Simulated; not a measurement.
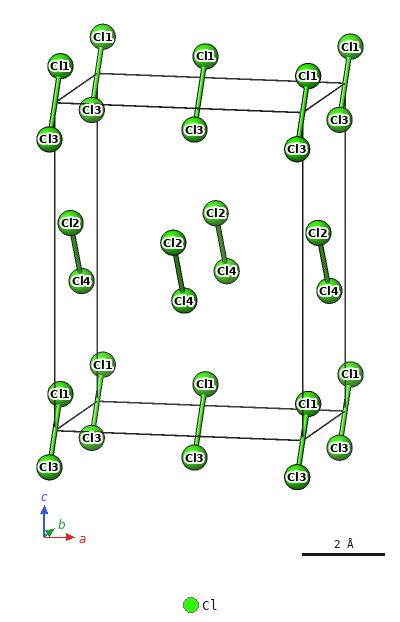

**Figure 1.** The structure as given in the input (ball-and-stick view of the cell 2 times as large as that of the calculation, set on its symmetry axes, seen slightly off an axis; atoms are numbered from 1 in the order of the input). An atom can appear more than once, as a periodic image.

**Cl: single-point calculation**

Cl (4 atoms in the cell), computed with DFT r2SCAN, scalar-relativistic, plane waves, PAW, no spin polarisation.

The structure derives from an entry of the Crystallography Open Database. Figures and captions count atoms from 1; the log counts them from 0 in places.

**Input file**
```yaml
crystal:
  lattice:
    - [3.145, -2.25, 0.0]
    - [3.145, 2.25, 0.0]
    - [0.0, 0.0, 8.21]
  atoms:
    - { symbol: Cl, position: [0.87, 0.13, 0.1] }
    - { symbol: Cl, position: [0.63, 0.37, 0.6] }
    - { symbol: Cl, position: [0.13, 0.87, 0.9] }
    - { symbol: Cl, position: [0.37, 0.63, 0.4] }
basis:
  ecutwfc: 500
kpoints:
  mp_grid: { grid: [6, 6, 2] }
hamiltonian:
  xc: r2scan
scf:
  occupations: { method: gaussian, width: 0.1 }
output:
  forces: true
  stress: true
  eigenvalues: true
```

Machine: 1 thread of Arm Neoverse V1, 24 GiB of memory available, shared host.

Launched with:
```bash
dft run input.yaml --threads 1 --pin off --max-ram 2560MiB --backend cpu --events-out ev --progress --plain --runs-dir out
```

**The program's output**
```
Engine: dft, aarch64-unknown-linux-gnu
Pseudopotentials: kind: paw
Pseudopotential: Cl, paw, valence charge 7, recommended cutoff 500 eV (meta_gga), Cl.paw
Functional definition: r2SCAN
  parameter k0 = 0.174
  parameter k1 = 0.065
  parameter a1 = 4.9479
  exchange = r2scan_x(k0 = k0, k1 = k1, a1 = a1)
  correlation = r2scan_c
Crystal: 4 atoms, lattice volume = 116.192 Å³
Basis set: ecut = 500 eV, 2927 PW (Γ), exchange–correlation on 120×120×240 points (64 copies of the dense FFT grid, shifted against one another)
Bands: 18, of which v1, the nominal top of the filled ones, is band 14 counted from 1 (13 counted from 0)
Symmetry: 8 space group operations
Space group: Cmce (ITA 64), of the structure as read, at distance tolerance 4.9e-5 Å
k-points: 26 of 72
Non-local potential: Cl, projectors of the file, l = 0: 2, l = 1: 2, l = 2: 2
PAW form: soft (Blöchl's): semilocal exchange-correlation on the pseudo side does not see the compensation charge
PAW frozen core: Cl, regenerated for the run's functional (the file was generated under x = pbe(κ = 0.804, μ = 0.2195149727645171), c = pbe(β = 0.06672455060314922))
PAW one-centre angular grid: Cl, 302 points (default); XC on 160 Gauss nodes
Initial density: superposition of atomic densities (neutral atoms: chi_scale 0, normalization atom), corrected by the library's trained network
Initial wavefunctions: pseudopotential atomic-orbital guess
Functional: x = r2scan, c = r2scan; τ floored in thin density (d = 2e-4 eV/Å³)
SCF iter   1: F=—  HF=-4334.465076 eV  |F-HF|=—  |Δ(HF+E_count)|=         —  Δρ=5.38e-3  dr2=2.56e-2  dr2_τ=7.30e-2  ethr=1.77e-3  ⟨swp⟩=6.1  Hψ=2728  notcnv=0
preconditioner: auto → Resta (q_TF=auto, 2.152 Å⁻¹)  ε∞=3.3  [insulator: Δε(μ)=2.856 eV  Ē_g=12.064 eV  σ=0.100 eV  W_gap=1.00  n_scr=22 (ndim 8)  ℏωp=18.2 eV  f_vac=0.021  D(μ)=0.00/eV (n_scr^D=0)  ε∞_Penn≈3.3]
SCF iter   2: F=—  HF=-4334.475290 eV  |F-HF|=—  |Δ(HF+E_count)|=   1.02e-2  Δρ=2.55e-3  dr2=4.54e-3  dr2_τ=1.79e-4  ethr=9.14e-5  ⟨swp⟩=2.2  Hψ=1021  notcnv=0
SCF iter   3: F=—  HF=-4334.474031 eV  |F-HF|=—  |Δ(HF+E_count)|=   1.26e-3  Δρ=4.22e-4  dr2=6.83e-5  dr2_τ=1.17e-5  ethr=1.62e-5  ⟨swp⟩=2.0  Hψ=728  notcnv=0
SCF iter   4: F=—  HF=-4334.474111 eV  |F-HF|=—  |Δ(HF+E_count)|=   7.98e-5  Δρ=9.01e-5  dr2=4.55e-6  dr2_τ=3.56e-7  ethr=2.44e-7  ⟨swp⟩=3.0  Hψ=832  notcnv=0
iter 5 did not close the SCF: its close was put off for the readings that it lacked (scf_convergence_deferred on its scf_iter line)
SCF iter   5: F=-4334.474116 eV  HF=-4334.474115 eV  |F-HF|=1.45e-7  |Δ(HF+E_count)|=   4.45e-6  Δρ=9.96e-6  dr2=8.56e-8  dr2_τ=9.28e-9  ethr=1.62e-8  ⟨swp⟩=2.0  Hψ=765  notcnv=0
SCF iter   6: F=-4334.474116 eV  HF=-4334.474116 eV  |F-HF|=6.38e-9  |Δ(HF+E_count)|=   1.63e-7  Δρ=1.78e-6  dr2=2.65e-9  dr2_τ=3.53e-10  ethr=3.06e-10  ⟨swp⟩=3.9  Hψ=2201  notcnv=0
SCF 1 converged in 6 iterations: F = -4334.474116 eV  dr2 = 2.65e-9
  greatest PAW one-centre occupation: 0.934 electrons in one spin orbital (limit 2), on the Cl atom at site 3 (counted from 0), in its partial waves of l = 0
SCF converged after 6 iterations
Free energy (F): -4334.474116 eV
Harris-Foulkes:  -4334.474116 eV  (|F-HF|=6.38e-9)
Internal energy: -4334.474116 eV  (E = F + TS)
E sigma→0 (E₀):  -4334.474116 eV
Fermi energy:    1.469219 eV
--- Per-component energies (eV) ---
  E_band       = -165.763760
  E_kinetic    = 635.973522
  E_local      = -1118.473034  (includes V_loc(G=0)·N_el)
  E_nonlocal   = 113.853926
  E_hartree    = 343.137178
  E_xc         = -411.342221
  E_vxc        = -532.275798  (∫ρ·V_xc dr)
  E_paw        = -2664.578614  (= ΣΔE_a)
  E_vpaw       = 20.235008  (= ΣTr[D̂ρ^β])
  E_aug_tail   = 0.000150  (compensation charges beyond the density's cutoff)
  E_vtau       = 28.648008  (kinetic-family band-sum trace: ∫τ·v_τ [+ j·A + Jᵃ·Aᵃ] dr)
  E_ewald      = -1232.499395
  E_core_change = -0.545627  (= ΣΔE_core)
  E_smearing   = -0.000000  (= −TS)
  E_closure    = -0.000000  (closes the sum)
  Σ components = -4334.474116   (vs F -4334.474116, Δ=0.00e0)
--- Forces (eV/Å), atoms counted from 1 ---
  atom   1  Cl     0.00000000    -0.17108401    -0.10730340
  atom   2  Cl     0.00000000     0.17108401    -0.10730340
  atom   3  Cl     0.00000000     0.17108401     0.10730340
  atom   4  Cl     0.00000000    -0.17108401     0.10730340
  max |Σ_I F_I| component: 8.33e-17 eV/Å
--- Stress (GPa, compression-positive) ---
        0.139731       0.000000       0.000000
        0.000000      -0.798839       0.000000
        0.000000       0.000000      -1.334967
  P = ⅓ Tr σ = -0.6647 GPa (-6.647 kbar)
--- Band table (eV; the first three rows and the last of 26) ---
  k-point 0: bands = ["-17.2833", "-17.0760", "-13.0832", "-12.5273", "-5.3976", "-4.5715", "-2.6796", "-2.5627", "-2.2190", "-2.2097", "-0.6685", "-0.3705", "-0.1170", "-0.0247", "2.8961", "3.4682", "7.6225", "8.1632"]
  k-point 1: bands = ["-17.1843", "-17.1843", "-12.8074", "-12.8074", "-5.0273", "-5.0273", "-2.4982", "-2.4982", "-2.2144", "-2.2144", "-0.6094", "-0.6094", "-0.0712", "-0.0712", "3.1006", "3.1006", "8.1401", "8.1401"]
  k-point 2: bands = ["-17.2343", "-17.0527", "-13.0509", "-12.5738", "-5.3901", "-4.6315", "-2.8460", "-2.8412", "-2.3571", "-2.3555", "-0.4880", "-0.2679", "-0.1674", "-0.0822", "2.9040", "3.4349", "8.1291", "8.4568"]
  k-point 25: bands = ["-16.9758", "-16.9758", "-12.7340", "-12.7340", "-5.0179", "-5.0179", "-3.6996", "-3.6996", "-2.8300", "-2.8300", "-0.6706", "-0.6706", "-0.4322", "-0.4322", "2.9910", "2.9910", "9.5364", "9.5364"]
```

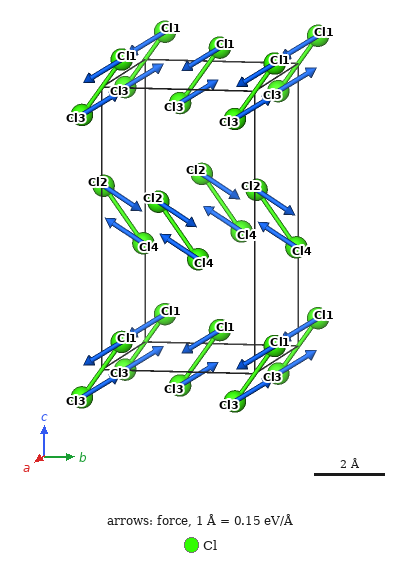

**Figure 2.** Forces on the atoms as blue arrows (ball-and-stick view of the cell 2 times as large as that of the calculation, set on its symmetry axes, seen slightly off an axis; atoms are numbered from 1 in the order of the input). The largest act on all 4 Cl atoms (0.20 eV/Å). The geometry is not a stationary point of this energy.

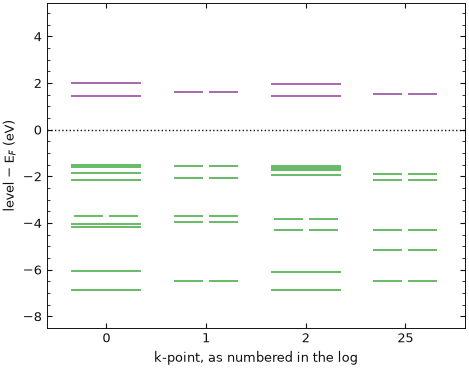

**Figure 3.** Kohn–Sham levels near the Fermi level (dotted) at the few k-points that the log prints; levels within 0.02 eV of each other stand side by side. Among these points the highest filled and lowest empty levels are 2.92 eV apart; the gap on the full mesh, 2.86 eV, has an edge at a point that isn't printed.

**Results in brief**

```csv
quantity,value
outcome,converged
space group (tolerance 0.01 Å),Cmce (64)
electrons treated,28
free energy,−4334.4741 eV
Fermi energy,1.469 eV
gap on the k-point mesh,2.86 eV
pressure,−0.66 GPa
largest force (length of the vector),0.202 eV/Å
wall time,9.3 s
peak memory,0.56 GiB
```
